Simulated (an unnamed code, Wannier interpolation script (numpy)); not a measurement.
# MnPd: Hall response under strain, part 2 of 2

Aim: follow the Hall conductivities of MnPd as the cell is strained.

unnamed code; PBE, plane waves, spinors with spin–orbit coupling; Wannier interpolation.

So far. Step 5 (The state with spin–orbit coupling, the unnamed code): The run ends ferromagnetic, in the typed pattern. Step 6 (Wannier functions): The run wrote the overlaps, projections and energies for the next step.

### 7. Sums over the zone

Level of this step: Wannier interpolation of PBE plane-wave DFT on spinors with spin-orbit coupling, norm-conserving fully relativistic potentials; rigid bands, intrinsic parts; majority spin along the axis (Wannier interpolation script (numpy)).

The script again builds its own model from the overlaps and sums it.

The input, berry.in:

```
seed = w
model = projections
fermi_energy = 16.23959
temperature = 100
threads = 2
electrons = 17
moments = 0.000 -0.000 3.785  0.000 0.000 0.367
meshes = 16 16 16  36 36 36  56 56 56
reduce_mesh = true
outer_window = 8.25 55.37
frozen_window = 8.25 19.24
subspace_iterations = 15
spread_steps = 150
start = atomic
l_leaves_out = 2 5  # p shells of the metals
broadening = 0.05
plane = -0.5 -0.5 -0.0  1 0 0  0 1 0
plane_points = 61
node_window = 0.2
node_mesh = 14
tight_binding_limit = true
bands_file = bands.tsv
path = 0 0 0  0 0.5 0  0.5 0.5 0  0 0 0  0.5 0.5 0.5  0 0.5 0
check_window = 1.5
```

Run with:

```bash
> python berry.py berry.in
```

Numbers of over 12 decimals in the logs are rounded to 6 here.

The log of the run:

```text
Wannier interpolation of Berry-phase quantities

 bands 86, functions 36, k-points 64 (4 4 4), neighbours 6
 states in the outer window: 63 to 69; frozen: 20 to 24
 subspace: Omega_I = 24.7610 A^2 after 15 iterations; least singular value of the projections 5.53e-02; spread descent 54 steps; share on the trial orbitals 0.9883
 total spread 40.2390 A^2
   n      centre (A)                     spread (A^2)
   1    0.0001    0.0002   -0.0001     1.4928
   2    0.0004   -0.0003   -0.0001     1.4828
   3    0.0000    0.0000    0.0001     1.7023
   4    0.0000    0.0000    0.0002     1.7969
   5   -0.0001    0.0000    0.0000     1.7029
   6   -0.0004    0.0000    0.0000     1.7969
[...]
sums are averaged over 16 operations of the point group (8 with time reversal)
 Fermi level of the model for 17 electrons at 100 K: 16.1404 eV (-99 meV from the typed one)

 bands on the path within 1.5 eV of the Fermi level: miss against the run's own, r.m.s. 15.5 meV, largest 147 meV (785 levels)
 model ready after 11 s

 anomalous Hall conductivity at the Fermi level (S/cm)
   mesh            T = 0: yz          zx          xy    |  T: yz          zx          xy       seconds   points summed
   16   16   16          0.0         0.0       243.3  |         0.0         0.0       147.0       6.0      4096
   36   36   36          0.0         0.0       182.1  |         0.0         0.0         1.1       7.0      4800
   56   56   56          0.0         0.0       125.6  |         0.0         0.0        93.5      26.0     18432
 mesh 16 16 16: spin Hall z:xy x:yz y:zx     106.0     312.6     238.2; orbital     802.8     720.0     687.9; Nernst   0.000   0.000   1.508
 mesh 36 36 36: spin Hall z:xy x:yz y:zx      17.0     455.7     440.9; orbital     726.1     809.0     811.2; Nernst   0.000   0.000   0.963
 mesh 56 56 56: spin Hall z:xy x:yz y:zx      43.4     662.7     771.1; orbital     691.5     801.9     855.5; Nernst   0.000   0.000   0.360
 without the off-diagonal position elements, mesh 36 36 36, at T:         0.0         0.0         5.0
 largest part removed by the averaging on the shifted mesh 16 16 16 (noise of model and mesh): ahc 28, shc 126, ohc 298

 at the Fermi level, T = 100 K: states below 17.012, density of states 1.220 /eV a cell
 anomalous Nernst conductivity yz zx xy (A/(m K)):     0.000     0.000     0.360
 plasma energies xx yy zz (eV):    6.846    6.846    6.788
 spin moment of the model (muB):    0.000    0.000    4.503
 orbital moment about the atoms (muB):   0.0000   0.0000   0.0408
 spin Hall conductivity ((hbar/e) S/cm); rows current, columns field
   x         0.0        0.0        0.0
             0.0        0.0      662.7
             0.0     -771.1        0.0
   y         0.0        0.0     -662.7
             0.0        0.0        0.0
           771.1        0.0        0.0
   z         0.0       43.4        0.0
           -43.4        0.0        0.0
             0.0        0.0        0.0
 orbital (atom-centred) Hall conductivity ((hbar/e) S/cm); rows current, columns field
   x         0.0        0.0        0.0
             0.0        0.0      801.9
             0.0     -855.5        0.0
   y         0.0        0.0     -801.9
             0.0        0.0        0.0
           855.5        0.0        0.0
   z         0.0      691.5        0.0
          -691.5        0.0        0.0
             0.0        0.0        0.0
[...]
curvature map on 61 x 61 points: largest |Omega| x y z (A^2)        0.0        0.0       21.1

 touching points of neighbouring bands within 0.2 eV: 16 found (5 s; the search isn't exhaustive)
    k (fractional)              lower band  E-EF (eV)  Chern number
  -0.4974  -0.4085   0.0000       18      -0.029 line or unresolved
  -0.4085  -0.4974   0.0000       18      -0.029 line or unresolved
   0.4380  -0.0519   0.0000       18       0.110 line or unresolved
  -0.0519   0.4380   0.0000       18       0.110 line or unresolved
  -0.4997   0.4385   0.0000       16      -0.138 line or unresolved
   0.4385  -0.4997   0.0000       16      -0.138 line or unresolved
   0.0000   0.0000   0.4312       18       0.170 line or unresolved
  -0.0126   0.4321   0.0000       18       0.163 line or unresolved
   0.4321  -0.0126   0.0000       18       0.163 line or unresolved
   0.5000  -0.4998   0.0258       17       0.118 line or unresolved
   0.4692   0.0776   0.3723       17       0.012 line or unresolved
   0.0775   0.4692   0.3723       17       0.012 line or unresolved
   0.4693  -0.0774  -0.3723       17       0.011 line or unresolved
  -0.0774   0.4693  -0.3723       17       0.011 line or unresolved
   0.5000  -0.5000  -0.1327       17       0.101       -1
  -0.1264  -0.1192   0.5000       18      -0.198 line or unresolved

 done after 64 s
```

Elapsed: 65 s, on 2 threads of Arm Neoverse V1, shared host; peak memory 0.33 GiB; 1.8 min of CPU time.

Counting electrons on the dense mesh moves the Fermi energy by -99 meV from the typed one; the mesh and smearing of the self-consistent run and the miss of the model all enter. All sums of the script use the moved value.

The model follows the run's bands within 1.5 eV of the Fermi energy to 16 meV r.m.s. and 147 meV at worst, inside the 50 and 400 meV that were set as limits.

On the meshes from coarse to fine the Hall conductivity along the spin axis at 100 K reads 147, 1 and 94 S/cm. The last step changes it by about 99 %, so the sum is not converged.

On the meshes from coarse to fine the spin Hall component z:xy at 100 K reads 106, 17 and 43 (hbar/e) S/cm. The last step changes it by about 61 %, so the sum is not converged.

### 8. The other members

The remaining members follow the same steps, on meshes that follow the cell. Their meshes and the values on the three meshes of the zone sum are listed; a run whose values don't stand shows the reason.

```tsv
run	SCF mesh	Wannier mesh	finest sum	net moment (μB)	Hall value where the run is magnetic, else spin Hall, on the three meshes
axial strain +0.040	7×7×7	5×5×4	55×55×44	4.53	-260, -136, -153
axial strain +0.020	7×7×7	5×5×4	55×55×44	4.54	445, -28, 11
volume strain +0.030	7×7×7	5×5×5	50×50×50	4.54	249, 68, -323
```

### 9. The runs together

```tsv
run	Hall conductivity along the spin axis (S/cm)	spin Hall conductivity ((hbar/e) S/cm)	miss along the path near the Fermi energy, r.m.s. (eV)	core-minutes
unstrained	-88	57	0.0174	15
volume strain +0.060	94	43	0.0155	9.3
axial strain +0.040	-153	21	0.0167	10
axial strain +0.020	11	96	0.0172	10
volume strain +0.030	-323	91	0.0164	10
```

The runs together. Anomalous Hall conductivity against shift of the Fermi energy, zero at the neutral filling:

```tsv
shift of the Fermi energy (eV)	unstrained (S/cm)	volume strain +0.060 (S/cm)	axial strain +0.040 (S/cm)	axial strain +0.020 (S/cm)	volume strain +0.030 (S/cm)
-1.5	-490	-208	-850	-672	-534
-1.0	-538	-544	-524	-342	-423
-0.5	-573	-1111	-363	-339	-900
0.0	-87.5	93.5	-153	11.3	-323
0.5	-566	-372	-163	-226	-9.7
1.0	-112	-704	-590	-1025	-721
1.5	-425	-339	-456	-196	-648
```

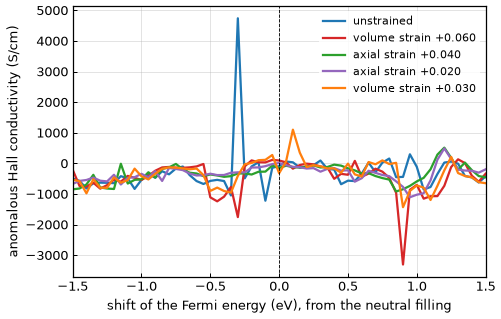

Anomalous Hall conductivity against shift of the Fermi energy.

### 10. Results

```json
{"Hall conductivity along the spin axis, unstrained": "-88 S/cm, in doubt", "Hall conductivity along the spin axis, volume strain +0.060": "94 S/cm, in doubt", "Hall conductivity along the spin axis, axial strain +0.040": "-153 S/cm, in doubt", "Hall conductivity along the spin axis, axial strain +0.020": "11 S/cm, in doubt", "Hall conductivity along the spin axis, volume strain +0.030": "-323 S/cm, in doubt"}
```

The Hall conductivity along the spin axis spans -323 to 94, but some of these values are in doubt, so no trend is shown. Atoms moved with the cell and were not relaxed. In doubt for unstrained: the Hall value (not converged in the mesh; on the coarsest mesh the averaging over the point group removed a part that isn't small against it) and the spin Hall value (not converged in the mesh; on the coarsest mesh the averaging over the point group removed a part that isn't small against it). In doubt for volume strain +0.060: the Hall value (not converged in the mesh) and the spin Hall value (not converged in the mesh; on the coarsest mesh the averaging over the point group removed a part that isn't small against it). In doubt for axial strain +0.040: the Hall value (not converged in the mesh) and the spin Hall value (not converged in the mesh; on the coarsest mesh the averaging over the point group removed a part that isn't small against it). In doubt for axial strain +0.020: the Hall value (not converged in the mesh; on the coarsest mesh the averaging over the point group removed a part that isn't small against it) and the spin Hall value (not converged in the mesh; on the coarsest mesh the averaging over the point group removed a part that isn't small against it). In doubt for volume strain +0.030: the Hall value (not converged in the mesh) and the spin Hall value (on the coarsest mesh the averaging over the point group removed a part that isn't small against it). The net moments of the self-consistent runs, an atom, are 2.27 μB (unstrained), 2.27 μB (volume strain +0.060), 2.27 μB (axial strain +0.040), 2.27 μB (axial strain +0.020) and 2.27 μB (volume strain +0.030). The last mesh step of the sums reaches 391 S/cm, and differences under that aren't resolved. The key l_leaves_out is set in some of the runs alone, so the orbital Hall values in their logs rest on different operators. Some of the Wannier steps also ran the program's own minimisation, which adds to their cost and isn't used in the sums. Axial strain changes the main axis by the stated share at fixed volume. Only the intrinsic part is computed; wherever there are carriers, scattering adds side-jump and skew parts of either sign. The typed magnetic state was kept; it was not shown to be the lowest, and a real sample may order otherwise. The cell comes from a database of computed structures and need not be a phase that has been made.

[Logs and program files are shortened in this print: banners, set-up blocks, solver, clock and traceback lines can be left out without a mark of their own.]

[Logs are printed without paths, hosts, clocks, repeated set-up lines and the standing remarks that a program may print on its own settings, such as how far it seeks lower states.]

[Hosts, paths, dates, database ids (printed as entryN), source tags and the programs' standing remarks are cut or masked in the printed files.]

[Where a cell is said to come from a database of computed structures, the database is the Materials Project.]

[Lattice constants of own cells that a recipe calls measured were typed without a cited source.]
